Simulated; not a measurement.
# Spin-resolved density of states of MnRh

MnRh in the cubic space group Pm3̄m, with a = 3.044 Å. Computed with r²SCAN (a plane-wave cutoff of 500 eV and 14 × 14 × 14 k-points); the density of states was taken on 18 × 18 × 18 k-points. Moments: Rh 0.4 μB and Mn 3.8 μB, all in one direction. Other orders can lie lower.

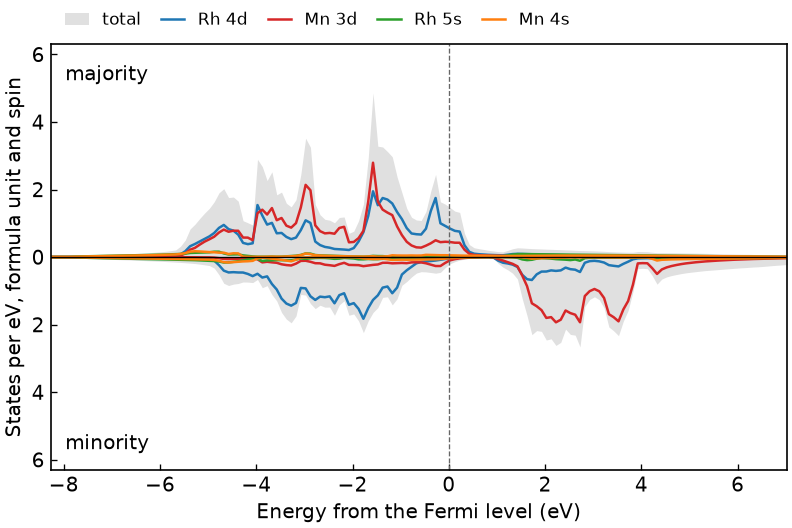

Filled majority states outnumber filled minority ones by 4.21 per formula unit: that is the net spin moment in μB. At the Fermi level the two spins have 1.5 (majority) and 0.23 (minority) states per eV and formula unit. Majority states prevail there. Averaged over filled and empty states, the Mn 3d states of the two spins are centred at −2.5 and 2.2 eV, an exchange splitting of 4.7 eV. r²SCAN tends to exaggerate moments in metals, and gives one to some in which none is measured.

Run time: 29 s on 2 threads of Arm Neoverse V2, shared host (SCF, bands and DOS, r2SCAN, spin-polarised, MnRh, 2 atoms, k-mesh 14×14×14, cutoff 500 eV, dense mesh 18×18×18).
